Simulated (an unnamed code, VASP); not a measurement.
# BaTiO3 in two plane-wave programs

Wanted: the spread between two codes on one cell, functional and k mesh. Other levels of theory on this material are compared in a session of their own. Valence electrons are named where the data sets of a main pair hold unlike numbers.

Main program and level: unnamed code; plane waves, with VASP 6.6.1 beside it; band structure at PBEsol, band structure at PBE and band structure at BLYP.

### Step 1. Starting point

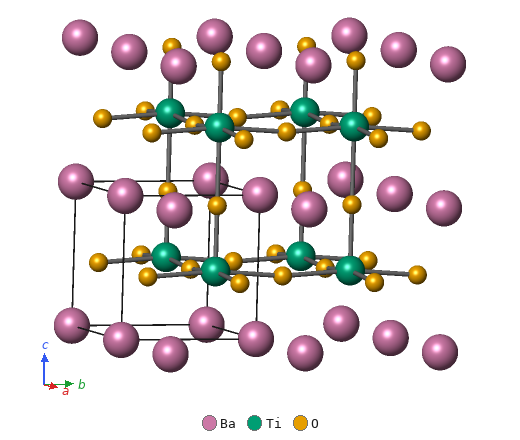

The starting structure, seen slightly off an axis (barium pink, titanium teal, oxygen orange). 2×2×2 cells are drawn. Some periodic images of atoms are drawn too.

### Step 2. The unnamed code: band structure, PBEsol

The unnamed code runs on its default PAW (the set named soft_2) files.

Levels along a path test the potential and the projectors away from the mesh points.

input.yaml reads:

```yaml
crystal:
  lattice:
    - [3.99048, 0.0, 0.0]
    - [0.0, 3.99048, 0.0]
    - [0.0, 0.0, 4.02303]
  atoms:
    - { symbol: Ba, position: [0.0, 0.0, 0.0] }
    - { symbol: Ti, position: [0.5, 0.5, 0.522] }
    - { symbol: O, position: [0.5, 0.5, 0.979] }
    - { symbol: O, position: [0.5, 0.0, 0.488] }
    - { symbol: O, position: [0.0, 0.5, 0.488] }
hamiltonian:
  xc: pbesol
  pseudopotentials: { kind: paw }
kpoints:
  mp_grid: { grid: [4, 4, 4] }
  band_path:
    path:
      - [0.0, 0.0, 0.0]
      - [0.0, 0.13333, 0.0]
      - [0.0, 0.3, 0.0]
      - [0.0, 0.46667, 0.0]
      - [0.1, 0.5, 0.0]
      - [0.26667, 0.5, 0.0]
      - [0.43333, 0.5, 0.0]
      - [0.43333, 0.43333, 0.0]
      - [0.26667, 0.26667, 0.0]
      - [0.1, 0.1, 0.0]
      - [0.0, 0.0, 0.03333]
      - [0.0, 0.0, 0.2]
      - [0.0, 0.0, 0.36667]
      - [0.0, 0.0, 0.5]
      - [0.0, 0.16667, 0.5]
      - [0.0, 0.3, 0.5]
      - [0.0, 0.46667, 0.5]
      - [0.1, 0.5, 0.5]
      - [0.26667, 0.5, 0.5]
      - [0.43333, 0.5, 0.5]
      - [0.5, 0.5, 0.5]
      - [0.43333, 0.43333, 0.5]
      - [0.26667, 0.26667, 0.5]
      - [0.1, 0.1, 0.5]
      - [0.0, 0.5, 0.03333]
      - [0.0, 0.5, 0.2]
      - [0.0, 0.5, 0.36667]
      - [0.5, 0.5, 0.0]
      - [0.5, 0.5, 0.16667]
      - [0.5, 0.5, 0.33333]
      - [0.5, 0.5, 0.5]
    npoints: 1
scf:
  occupations: { method: gaussian, width: 0.02 }
  n_extra_bands: 8
output:
  forces: true
  stress: true
  eigenvalues: true
  write_density: true
  write_potential: true
  elf: true
  volumetric_format: npy
```

Run with:

```sh
> dft run input.yaml --threads 2 --pin off --max-ram 4608MiB --backend cpu --events-out ev --progress --plain --runs-dir out
```

Numbers of over 12 decimals in the logs are rounded to 6 here.

What it wrote:

```text
scf.n_extra_bands = 8 over 20 filled bands (N_el = 40.0): the run solves 28 bands
Engine: dft, aarch64-unknown-linux-gnu
Pseudopotentials: kind: paw
Pseudopotential: Ba, paw, valence charge 10, recommended cutoff 420 eV (normal), Ba.paw
Pseudopotential: Ti, paw, valence charge 12, recommended cutoff 420 eV (normal), Ti.paw
Pseudopotential: O, paw, valence charge 6, recommended cutoff 420 eV (normal), O.paw
Functional definition: PBEsol
  exchange = pbesol_x
  correlation = pbesol_c
Crystal: 5 atoms, lattice volume = 64.062 Å³
Basis set: ecut = 420 eV, 1245 PW (Γ), exchange–correlation on 54×54×54 points (8 copies of the dense FFT grid, shifted against one another)
Bands: 28, of which v1, the nominal top of the filled ones, is band 20 counted from 1 (19 counted from 0)
Symmetry: 8 space group operations
Space group: P4mm (ITA 99), of the structure as read, at distance tolerance 4.0e-5 Å
k-points: 18 of 64 (time reversal used)
Non-local potential: Ba, projectors of the file, l = 0: 3, l = 1: 2, l = 2: 2, l = 3: 2
Non-local potential: Ti, projectors of the file, l = 0: 3, l = 1: 2, l = 2: 3, l = 3: 1
Non-local potential: O, projectors of the file, l = 0: 2, l = 1: 2, l = 2: 1
PAW form: soft (Blöchl's): semilocal exchange-correlation on the pseudo side does not see the compensation charge
PAW frozen core: Ba, regenerated for the run's functional, and the local potential with it (the file was generated under x = pbe(κ = 0.804, μ = 0.219515), c = pbe(β = 0.066725))
PAW frozen core: Ti, regenerated for the run's functional, and the local potential with it (the file was generated under x = pbe(κ = 0.804, μ = 0.219515), c = pbe(β = 0.066725))
PAW frozen core: O, regenerated for the run's functional, and the local potential with it (the file was generated under x = pbe(κ = 0.804, μ = 0.219515), c = pbe(β = 0.066725))
PAW one-centre angular grid: Ba, 194 points (default); XC on 64 Gauss nodes
PAW one-centre angular grid: Ti, 590 points (default); XC on 64 Gauss nodes
PAW one-centre angular grid: O, 110 points (default); XC on 64 Gauss nodes
Initial density: superposition of atomic densities (neutral atoms: chi_scale 0, normalization atom), corrected by the library's trained network
Initial wavefunctions: pseudopotential atomic-orbital guess
Functional: x = pbesol(κ = 0.804, μ = 0.123457), c = pbesol(β = 0.046)
SCF iter   1: F=—  HF=-10027.493370 eV  |F-HF|=—  |Δ(HF+E_count)|=         —  Δρ=1.67e-2  dr2=1.53e-1  ethr=1.77e-3  ⟨swp⟩=7.0  Hψ=2627  notcnv=0
preconditioner: auto → Resta (q_TF=auto, 2.522 Å⁻¹)  ε∞=4.9  [insulator: Δε(μ)=1.619 eV  Ē_g=13.211 eV  σ=0.020 eV  W_gap=1.00  n_scr=18 (ndim 8)  ℏωp=26.2 eV  f_vac=0.000  D(μ)=0.00/eV (n_scr^D=0)  ε∞_Penn≈4.9]
SCF iter   2: F=—  HF=-10027.462535 eV  |F-HF|=—  |Δ(HF+E_count)|=   3.08e-2  Δρ=5.28e-3  dr2=2.02e-2  ethr=3.83e-4  ⟨swp⟩=2.7  Hψ=933  notcnv=0  defer=51
SCF iter   3: F=—  HF=-10027.459573 eV  |F-HF|=—  |Δ(HF+E_count)|=   2.96e-3  Δρ=1.36e-3  dr2=1.39e-3  ethr=5.04e-5  ⟨swp⟩=2.1  Hψ=713  notcnv=0  defer=52
SCF iter   4: F=—  HF=-10027.459393 eV  |F-HF|=—  |Δ(HF+E_count)|=   1.80e-4  Δρ=1.48e-4  dr2=1.48e-5  ethr=3.47e-6  ⟨swp⟩=2.0  Hψ=832  notcnv=0  defer=52
SCF iter   5: F=—  HF=-10027.459142 eV  |F-HF|=—  |Δ(HF+E_count)|=   2.51e-4  Δρ=2.44e-5  dr2=3.45e-7  ethr=3.71e-8  ⟨swp⟩=2.0  Hψ=778  notcnv=0  defer=52
SCF iter   6: F=-10027.459142 eV  HF=-10027.459142 eV  |F-HF|=1.42e-9  |Δ(HF+E_count)|=   1.54e-7  Δρ=5.04e-6  dr2=1.48e-8  ethr=2.50e-10  ⟨swp⟩=14.3  Hψ=4071  notcnv=0
SCF 1 converged in 6 iterations: F = -10027.459142 eV  dr2 = 1.48e-8
  greatest PAW one-centre occupation: 0.999 electrons in one spin orbital (limit 2), on the Ti atom at site 1 (counted from 0), in its partial waves of l = 0
NSCF: frozen V_eff on 31 k-points
SCF converged after 6 iterations
Free energy (F): -10027.459142 eV
Harris-Foulkes:  -10027.459142 eV  (|F-HF|=1.42e-9)
Internal energy: -10027.459142 eV  (E = F + TS)
E sigma→0 (E₀):  -10027.459142 eV
Fermi energy:    11.159354 eV
--- Per-component energies (eV) ---
  E_band       = -142.926941
  E_kinetic    = 967.698537
  E_local      = -2101.897909  (includes V_loc(G=0)·N_el)
  E_nonlocal   = 207.069881
  E_hartree    = 818.437680
  E_xc         = -486.156904
  E_vxc        = -542.967631  (∫ρ·V_xc dr)
  E_paw        = -6616.837956  (= ΣΔE_a)
  E_vpaw       = -309.715660  (= ΣTr[D̂ρ^β])
  E_aug_tail   = 0.007427  (compensation charges beyond the density's cutoff)
  E_ewald      = -2816.176581
  E_core_change = 0.396681  (= ΣΔE_core)
  E_smearing   = -0.000000  (= −TS)
  E_closure    = -0.000000  (closes the sum)
  Σ components = -10027.459142   (vs F -10027.459142, Δ=0.00e0)
--- Forces (eV/Å), atoms counted from 1 ---
  atom   1  Ba     0.00000000    -0.00000000     0.15958167
  atom   2  Ti    -0.00000000    -0.00000000    -0.07702941
  atom   3  O     -0.00000000    -0.00000000    -0.08442098
  atom   4  O      0.00000000     0.00000000     0.00093559
  atom   5  O     -0.00000000     0.00000000     0.00093559
  max |Σ_I F_I| component: 2.47e-6 eV/Å
--- Stress (GPa, compression-positive) ---
       -3.098759       0.000000       0.000000
        0.000000      -3.098759       0.000000
        0.000000       0.000000      -0.728606
  P = ⅓ Tr σ = -2.3087 GPa (-23.087 kbar)
--- Band table (eV; the first three rows and the last of 18) ---
  k-point 0: bands = [... 16 lower, 9.0390, 9.8402, 9.9069, 9.9069, 12.0644, 12.4389, 12.4389, 14.3920, ... 4 higher]
  k-point 1: bands = [... 16 lower, 8.6204, 8.9399, 9.7292, 9.7292, 12.1306, 13.2233, 13.2233, 14.3892, ... 4 higher]
  k-point 2: bands = [... 16 lower, 8.2696, 8.3006, 9.5673, 9.5673, 12.1995, 13.9297, 13.9297, 14.3899, ... 4 higher]
  k-point 17: bands = [... 16 lower, 7.8542, 10.0808, 10.0808, 10.2543, 14.5042, 14.5184, 14.5184, 16.6901, ... 4 higher]
```

Wall time 7.5 s (2 threads of Arm Neoverse N1, shared host); peak memory 0.36 GiB; 14 s of CPU time.

In the SCF lines HF is the Harris–Foulkes energy and dr2 the Hartree energy of the density residual, in eV; the loop may stop once dr2 is under the threshold and the program's other checks hold. Hψ counts applications of the Hamiltonian.

### Step 3. VASP: band structure, PBEsol

The same cell, functional, mesh and smearing now go to VASP, with its own data sets.

Lines of VASP's logs that name or quote its potential files are left out.

INCAR reads:

```
SYSTEM = BaTiO3
PREC = Accurate
ENCUT = 520
EDIFF = 1E-06
NELM = 100
ISMEAR = 0
SIGMA = 0.02
LREAL = .FALSE.
ALGO = Normal
GGA = PS
NBANDS = 35
LASPH = .TRUE.
LORBIT = 11
LWAVE = .FALSE.
LCHARG = .FALSE.
KPAR = 8
```

POSCAR reads:

```
BaTiO3
1.0
    3.9904800000      0.0000000000      0.0000000000
    0.0000000000      3.9904800000      0.0000000000
    0.0000000000      0.0000000000      4.0230300000
Ba Ti O
1 1 3
Direct
    0.0000000000      0.0000000000      0.0000000000
    0.5000000000      0.5000000000      0.5220000000
    0.5000000000      0.5000000000      0.9790000000
    0.5000000000      0.0000000000      0.4880000000
    0.0000000000      0.5000000000      0.4880000000
```

KPOINTS reads:

```
Automatic mesh
0
Gamma
4 4 4
0 0 0
```

KPOINTS_OPT reads:

```
Line mode
16
Line-mode
Reciprocal
  0.00000000   0.00000000   0.00000000 GAMMA
  0.00000000   0.50000000   0.00000000 X

  0.00000000   0.50000000   0.00000000 X
  0.50000000   0.50000000   0.00000000 M

  0.50000000   0.50000000   0.00000000 M
  0.00000000   0.00000000   0.00000000 GAMMA

  0.00000000   0.00000000   0.00000000 GAMMA
  0.00000000   0.00000000   0.50000000 Z

  0.00000000   0.00000000   0.50000000 Z
  0.00000000   0.50000000   0.50000000 R

  0.00000000   0.50000000   0.50000000 R
  0.50000000   0.50000000   0.50000000 A

  0.50000000   0.50000000   0.50000000 A
  0.00000000   0.00000000   0.50000000 Z

  0.00000000   0.50000000   0.00000000 X
  0.00000000   0.50000000   0.50000000 R

  0.50000000   0.50000000   0.00000000 M
  0.50000000   0.50000000   0.50000000 A
```

Potentials, in the order of the species: Ba_sv, Ti_sv and O (PBE family, release 64).

Run with:

```sh
> mpirun -np 8 vasp_std
```

What it wrote:

```text
[banner, memory and clock lines left out]
running    8 mpi-ranks, on    1 nodes
 distrk:  each k-point on    1 cores,    8 groups
 distr:  one band on    1 cores,    1 groups

 POSCAR found type information on POSCAR BaTiO
 POSCAR found :  3 types and       5 ions
|                                                                             |
|           W    W    AA    RRRRR   N    N  II  N    N   GGGG   !!!           |
|           W    W   A  A   R    R  NN   N  II  NN   N  G    G  !!!           |
|           W    W  A    A  R    R  N N  N  II  N N  N  G       !!!           |
|           W WW W  AAAAAA  RRRRR   N  N N  II  N  N N  G  GGG   !            |
|           WW  WW  A    A  R   R   N   NN  II  N   NN  G    G                |
|           W    W  A    A  R    R  N    N  II  N    N   GGGG   !!!           |
|                                                                             |
|     For optimal performance we recommend to set                             |
|       NCORE = 2 up to number-of-cores-per-socket                            |
|     NCORE specifies how many cores store one orbital (NPAR=cpu/NCORE).      |
|     This setting can greatly improve the performance of VASP for DFT.       |
|     The default, NCORE=1 might be grossly inefficient on modern             |
|     multi-core architectures or massively parallel machines. Do your        |
|     Unfortunately you need to use the default for GW and RPA                |
|     calculations (for HF NCORE is supported but not extensively tested      |
|     yet).                                                                   |
|                                                                             |

|                                                                             |
|               ----> ADVICE to this user running VASP <----                  |
|                                                                             |
|     You enforced a specific xc type in the INCAR file but a different       |
|     [... a line on the potential file left out ...]
|     I HOPE YOU KNOW WHAT YOU ARE DOING!                                     |
|                                                                             |

 LDA part: xc-table for (Slater+PW92), standard interpolation
 POSCAR, INCAR and KPOINTS ok, starting setup
 FFT: planning ... GRIDC
 FFT: planning ... GRID_SOFT
 FFT: planning ... GRID
 WAVECAR not read
 entering main loop
       N       E                     dE             d eps       ncg     rms          rms(c)
DAV:   1     0.394078515283E+03    0.39408E+03   -0.19725E+04  1260   0.123E+03
DAV:   2    -0.116155466537E+02   -0.40569E+03   -0.37685E+03  1360   0.353E+02
DAV:   3    -0.502897247121E+02   -0.38674E+02   -0.38091E+02  1794   0.108E+02
DAV:   4    -0.520544574437E+02   -0.17647E+01   -0.17578E+01  1796   0.189E+01
DAV:   5    -0.520940961051E+02   -0.39639E-01   -0.39625E-01  1623   0.256E+00    0.232E+01
DAV:   6    -0.425733985717E+02    0.95207E+01   -0.27836E+01  1595   0.526E+01    0.101E+01
DAV:   7    -0.421645314984E+02    0.40887E+00   -0.57704E+00  1466   0.179E+01    0.714E+00
DAV:   8    -0.419963217070E+02    0.16821E+00   -0.83027E-01  1499   0.806E+00    0.244E+00
DAV:   9    -0.420389484330E+02   -0.42627E-01   -0.17090E-01  1666   0.248E+00    0.206E+00
DAV:  10    -0.419931114087E+02    0.45837E-01   -0.24644E-01  1372   0.445E+00    0.514E-01
DAV:  11    -0.419878252872E+02    0.52861E-02   -0.19908E-02  1453   0.132E+00    0.139E-01
DAV:  12    -0.419878263217E+02   -0.10345E-05   -0.67563E-04  1582   0.178E-01    0.454E-02
DAV:  13    -0.419878589580E+02   -0.32636E-04   -0.86603E-05  1512   0.679E-02    0.143E-02
DAV:  14    -0.419878554925E+02    0.34655E-05   -0.21952E-05  1590   0.396E-02    0.133E-02
DAV:  15    -0.419878565514E+02   -0.10588E-05   -0.70297E-06  1480   0.234E-02    0.101E-02
DAV:  16    -0.419878549431E+02    0.16082E-05   -0.30428E-06  1195   0.158E-02    0.156E-03
DAV:  17    -0.419878549570E+02   -0.13816E-07   -0.20175E-07   728   0.289E-03
   1 F= -.41987855E+02 E0= -.41987855E+02  d E =-.232048E-32
 Start KPOINTS_OPT (optional k-point list driver)
k-point batch [1-18\144]
       N       E                     dE             ncg
DAV:   1     0.441294533460E+03   -0.88982E+04     1260
DAV:   2    -0.644514682754E+04   -0.68864E+04     1380
DAV:   3    -0.714585779416E+04   -0.70071E+03     1753
DAV:   4    -0.717076680765E+04   -0.24909E+02     1760
DAV:   5    -0.717129288449E+04   -0.52608E+00     1517
DAV:   6    -0.717130215055E+04   -0.92661E-02     1577
DAV:   7    -0.717130245333E+04   -0.30278E-03     1535
DAV:   8    -0.717130246478E+04   -0.11452E-04     1420
DAV:   9    -0.717130246522E+04   -0.44381E-06     1167
[...]
k-point batch [127-144\144]
       N       E                     dE             ncg
DAV:   1     0.484130260298E+03   -0.24811E+05     1260
DAV:   2    -0.656330911801E+04   -0.70474E+04     1364
DAV:   3    -0.731959737417E+04   -0.75629E+03     1907
DAV:   4    -0.734999177239E+04   -0.30394E+02     1683
DAV:   5    -0.735074496650E+04   -0.75319E+00     1653
DAV:   6    -0.735076007535E+04   -0.15109E-01     1603
DAV:   7    -0.735076056766E+04   -0.49231E-03     1655
DAV:   8    -0.735076058932E+04   -0.21657E-04     1309
DAV:   9    -0.735076059030E+04   -0.98198E-06     1145
```

From OUTCAR (step 3):

```text
ion  position               nearest neighbor table
   1  0.000  0.000  0.000-   4 2.80   5 2.80   5 2.80   4 2.80   3 2.82   3 2.82   3 2.82   3 2.82
                             4 2.87   5 2.87   4 2.87   5 2.87   2 3.41   2 3.41   2 3.41   2 3.41
   2  0.500  0.500  0.522-   3 1.84   4 2.00   5 2.00   4 2.00   5 2.00   3 2.18   1 3.41   1 3.41
                             1 3.41   1 3.41   1 3.52   1 3.52   1 3.52   1 3.52
   3  0.500  0.500  0.979-   2 1.84   2 2.18   1 2.82   1 2.82   1 2.82   1 2.82
   4  0.500  0.000  0.488-   2 2.00   2 2.00   1 2.80   1 2.80   1 2.87   1 2.87
   5  0.000  0.500  0.488-   2 2.00   2 2.00   1 2.80   1 2.80   1 2.87   1 2.87

  LATTYP: Found a simple tetragonal cell.
 ALAT       =     3.9904800000
 C/A-ratio  =     1.0081569135

 Subroutine GETGRP returns: Found  8 space group operations
 (whereof  8 operations were pure point group operations)

The static configuration has the point symmetry C_4v.

 Found     18 irreducible k-points:

   k-points           NKPTS =     18   k-points in BZ     NKDIM =     18   number of bands    NBANDS=     35

   dimension x,y,z NGX =    30 NGY =   30 NGZ =   30
   dimension x,y,z NGXF=    60 NGYF=   60 NGZF=   60

   ENCUT  =  520.0 eV  38.22 Ry    6.18 a.u.   7.42  7.42  7.48*2*pi/ulx,y,z

   NELECT =      40.0000    total number of electrons

 k-points in reciprocal lattice and weights: Automatic mesh
   0.00000000  0.00000000  0.00000000       0.016
   0.25000000  0.00000000  0.00000000       0.062
   0.50000000  0.00000000  0.00000000       0.031
   0.25000000  0.25000000  0.00000000       0.062
   0.50000000  0.25000000  0.00000000       0.062
   0.50000000  0.50000000  0.00000000       0.016
   0.00000000  0.00000000  0.25000000       0.031
   0.25000000  0.00000000  0.25000000       0.125
   0.50000000  0.00000000  0.25000000       0.062
[...]
0.50000000  0.25000000  0.50000000       0.062
   0.50000000  0.50000000  0.50000000       0.016

 average (electrostatic) potential at core
       1 -32.7759       2 -76.6173       3 -69.8560       4 -69.6179       5 -69.6179

 E-fermi :   3.9423

 k-point     1 :       0.0000    0.0000    0.0000
  band No.  band energies     occupation
    ...
     16       2.3565      2.00000
     17       2.5833      2.00000
     18       3.3242      2.00000
     19       3.3957      2.00000
     20       3.3957      2.00000
     21       5.5224      0.00000
     22       5.9044      0.00000
     23       5.9044      0.00000
     24       7.8481      0.00000
     25       8.0451      0.00000
    ...

 k-point     2 :       0.2500    0.0000    0.0000
  band No.  band energies     occupation
    ...
     16       2.0135      2.00000
     17       2.2175      2.00000
     18       2.4812      2.00000
     19       2.9469      2.00000
     20       3.0951      2.00000
     21       5.9619      0.00000
     22       6.5112      0.00000
     23       6.5512      0.00000
     24       7.9901      0.00000
     25       9.0349      0.00000
    ...

 k-point     3 :       0.5000    0.0000    0.0000
  band No.  band energies     occupation
    ...
     16       1.7672      2.00000
     17       1.8990      2.00000
     18       2.0638      2.00000
     19       2.6288      2.00000
     20       2.7959      2.00000
     21       6.0402      0.00000
     22       7.2942      0.00000
     23       7.3644      0.00000
     24       7.9655      0.00000
     25       9.6593      0.00000
    ...

  Total       -0.5176681     -0.5176681      0.4828664      0.0000000      0.0000000      0.0000000
  in kB      -12.9466803    -12.9466803     12.0763029      0.0000000      0.0000000      0.0000000
  external PRESSURE =      -4.6056859 kB  Pullay stress =       0.0000000 kB

  energy-cutoff  :      520.00
  volume of cell :       64.06
      direct lattice vectors                 reciprocal lattice vectors
     3.990480000  0.000000000  0.000000000     0.250596419  0.000000000  0.000000000
     0.000000000  3.990480000  0.000000000     0.000000000  0.250596419  0.000000000
     0.000000000  0.000000000  4.023030000     0.000000000  0.000000000  0.248568865

 POSITION                                       TOTAL-FORCE (eV/Angst)
 -----------------------------------------------------------------------------------
      0.00000      0.00000      0.00000         0.000000     -0.000000      0.143626
      1.99524      1.99524      2.10002         0.000000      0.000000     -0.133941
      1.99524      1.99524      3.93855         0.000000      0.000000     -0.027505
      1.99524      0.00000      1.96324         0.000000     -0.000000      0.008910
      0.00000      1.99524      1.96324        -0.000000     -0.000000      0.008910
 -----------------------------------------------------------------------------------
    total drift:                                0.000000      0.000000      0.000221

  FREE ENERGIE OF THE ION-ELECTRON SYSTEM (eV)
  ---------------------------------------------------
  free  energy   TOTEN  =       -41.9878549570 eV

  energy  without entropy=      -41.9878549570  energy(sigma->0) =      -41.98785496

 total charge
# of ion       s       p       d       tot
------------------------------------------
    1        2.003   5.634   0.338   7.975
    2        2.220   6.282   1.762  10.264
    3        1.564   3.453   0.000   5.017
    4        1.558   3.449   0.000   5.007
    5        1.558   3.449   0.000   5.007
--------------------------------------------------
tot          8.903  22.267   2.100  33.270

[... 3 further parts left out ...]
```

This run has no spin polarisation, so a moment on Ti, if there is one, isn't seen. Harder data sets than Ba_sv exist (the GW ones), and pressures, volumes and forces can shift noticeably with them. The PAW data sets were made with PBE, which is usual practice but a small mismatch for other functionals.

[end of part 1 of 3]

[Lines on the potential files, build, host, timing and source positions are cut from VASP's logs without a mark.]

[Logs are printed without paths, hosts, clocks, repeated set-up lines and the standing remarks that a program may print on its own settings, such as how far it seeks lower states.]

[Hosts, paths, dates, database ids (printed as entryN), source tags and the programs' standing remarks are cut or masked in the printed files.]
